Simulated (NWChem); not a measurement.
# NO2 (nitrogen dioxide): UB3LYP/cc-pVTZ

What is the energy change on altering one bond length of NO2 (nitrogen dioxide) at UB3LYP/cc-pVTZ? 

The results are computed with NWChem 7.3.0.

2 further runs of the same task are left out: 2 set aside as unsound or not needed. Runs told in other sessions of the task aren't counted.

**What was measured.**

NIST CCCBDB quotes, for the gas: dipole moment 0.32 D.

The results are compared with them further down.

## Step 1: The system as given

NO2 has 3 atoms, charge 0, and is taken as a doublet. As SMILES, `[O]N=O`. The shape is that of a PBE0-D4/def2-TZVP optimisation.

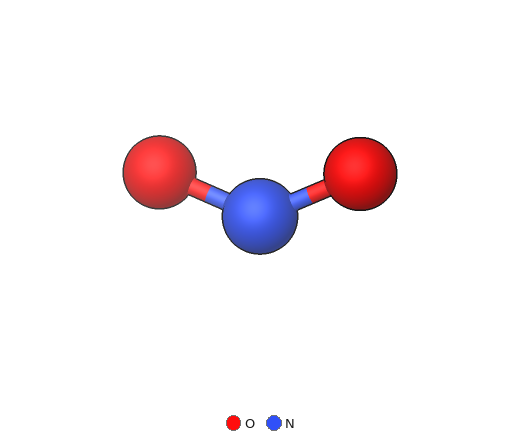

The structure, seen from a chosen angle (oxygen red, nitrogen blue).

## Step 2: Energy and gradient at UB3LYP/cc-pVTZ

Contents of mymol.nw:

```
start mymol
memory stack 880 mb heap 220 mb global 1100 mb
geometry noautosym nocenter noautoz
 O     0.209760   -1.082190    0.000620
 N    -0.265470   -0.009110   -0.145890
 O     0.055690    1.091300    0.145270
end
basis spherical bse
 * library cc-pVTZ
end
dft
 xc b3lyp
 mult 2
 grid fine
 convergence energy 1e-08
 iterations 100
 mulliken
 noprint "final vectors analysis"
end
task dft gradient
```

On the command line:

```console
$ nwchem mymol.nw > mymol.out
```

Standard output:

```text
[...]
          Wavefunction type:  spin polarized.
          No. of atoms     :     3
          No. of electrons :    23
[...]
          Charge           :     0
          Spin multiplicity:     2
[...]
          AO basis - number of functions:    90
[...]
              XC Information
              --------------
                         B3LYP Method XC Potential
                     Hartree-Fock (Exact) Exchange  0.200
                        Slater Exchange Functional  0.800 local
                    Becke 1988 Exchange Functional  0.720 non-local
              Lee-Yang-Parr Correlation Functional  0.810
                  VWN I RPA Correlation Functional  0.190 local
[...]
 d= 0,ls=0.0,diis     1   -205.0063877237 -2.71D+02  7.67D-03  4.55D-01     1.4
[...]
 d= 0,ls=0.0,diis    10   -205.1556861498 -1.88D-09  1.23D-07  1.72D-09    12.4
[...]
         Total DFT energy =     -205.155686149824
      One electron energy =     -410.138026009516
           Coulomb energy =      163.327613192754
    Exchange-Corr. energy =      -23.965840255603
 Nuclear repulsion energy =       65.620566922542
[...]
      Total Density - Mulliken Population Analysis
     ---------------------------------------------
    Atom       Charge   Shell Charges
 -----------   ------   -------------------------------------------------------
    1 O    8     8.14   1.94  0.27  1.02  0.56  1.27  2.00  1.03  0.01  0.04  0.00
    2 N    7     6.73   1.95  0.25  0.90  0.38  1.00  1.56  0.50  0.03  0.15  0.02
    3 O    8     8.14   1.94  0.27  1.02  0.56  1.27  2.00  1.03  0.01  0.04  0.00
[...]
      <S2> =      0.7534 (Exact =     0.7500)
[...]
  wavefunction    = open shell
                         DFT ENERGY GRADIENTS
    atom               coordinates                        gradient
                 x          y          z           x          y          z
   1 O       0.396389  -2.045043   0.001172   -0.006404   0.013862  -0.002037
   2 N      -0.501666  -0.017215  -0.275692    0.010814   0.000366   0.005943
   3 O       0.105239   2.062258   0.274520   -0.004411  -0.014228  -0.003906
[...]
```

Run time: 18 s. Hardware: 1 thread of Intel Xeon 6975P-C (Granite Rapids), shared host; peak memory 0.13 GiB.

## Step 3: The distorted shape: a single-point energy at UB3LYP/cc-pVTZ

Contents of no2.nw:

```
start no2
memory stack 880 mb heap 220 mb global 1100 mb

geometry units angstrom noautosym nocenter noautoz
   O     0.113421   -1.412283   -0.086720
   N    -0.361809   -0.339203   -0.233230
   O     0.055690    1.091300    0.145270
end

basis spherical bse
   O library cc-pVTZ
   N library cc-pVTZ
end

dft
   xc b3lyp
   mult 2
   grid fine
   convergence energy 1e-08
   maxiter 100
   mulliken
end

task dft energy
```

On the command line:

```console
$ nwchem no2.nw > no2.out
```

Standard output:

```text
[...]
          Wavefunction type:  spin polarized.
          No. of atoms     :     3
          No. of electrons :    23
[...]
          Charge           :     0
          Spin multiplicity:     2
[...]
          AO basis - number of functions:    90
[...]
              XC Information
              --------------
                         B3LYP Method XC Potential
                     Hartree-Fock (Exact) Exchange  0.200
                        Slater Exchange Functional  0.800 local
                    Becke 1988 Exchange Functional  0.720 non-local
              Lee-Yang-Parr Correlation Functional  0.810
                  VWN I RPA Correlation Functional  0.190 local
[...]
 d= 0,ls=0.0,diis     1   -204.8278242797 -2.63D+02  1.34D-02  5.97D-01     1.4
[...]
 d= 0,ls=0.0,diis    17   -205.0951746252 -4.15D-09  5.86D-07  2.96D-10    18.5
[...]
         Total DFT energy =     -205.095174625213
      One electron energy =     -394.854881482024
           Coulomb energy =      155.716969997595
    Exchange-Corr. energy =      -23.753550128889
 Nuclear repulsion energy =       57.796286988106
[...]
      Total Density - Mulliken Population Analysis
     ---------------------------------------------
    Atom       Charge   Shell Charges
 -----------   ------   -------------------------------------------------------
    1 O    8     8.03   1.94  0.27  1.03  0.56  1.26  1.97  0.95  0.01  0.04  0.00
    2 N    7     6.77   1.94  0.27  0.99  0.49  0.90  1.49  0.56  0.02  0.11  0.01
    3 O    8     8.20   1.94  0.28  1.06  0.66  1.20  1.85  1.19  0.00  0.02  0.00
[...]
      <S2> =      0.7669 (Exact =     0.7500)
[...]
```

Run time: 19 s. Hardware: 1 thread of Intel Xeon 6975P-C (Granite Rapids), shared host; peak memory 0.12 GiB.

## Step 4: Results

At UB3LYP/cc-pVTZ:

| quantity | value |
| --- | --- |
| first shape: total energy | -205.15569 Eh |
| first shape: dipole moment | 0.33 D |
| first shape: ⟨S²⟩ | 0.753 |
| first shape: largest force on an atom | 0.792 eV/Å |
| distorted shape: total energy | -205.09517 Eh |
| distorted shape: dipole moment | 1.25 D |
| distorted shape: HOMO energy (highest over α and β) | -8.87 eV |
| distorted shape: LUMO energy (lowest over α and β) | -4.82 eV |
| distorted shape: ⟨S²⟩ | 0.767 |
| energy change with the N2–O3 bond stretched from 1.183 to 1.538 Å | 1.647 eV |

**Reading.** With the N2–O3 bond stretched from 1.183 to 1.538 Å the energy rises by 1.65 eV (159 kJ/mol). The first shape isn't relaxed at this level, so the change isn't measured from a minimum. The largest force (first shape) is 0.79 eV/Å: the shape isn't a stationary point for this species at this level. Mulliken charges (first shape) run from -0.14 on O1 to +0.27 on N2. The measured dipole moment is 0.32 D (NIST CCCBDB); the computed value is 0.01 D (4 %) too high. Mulliken charges (distorted shape) run from -0.20 on O3 to +0.23 on N2.
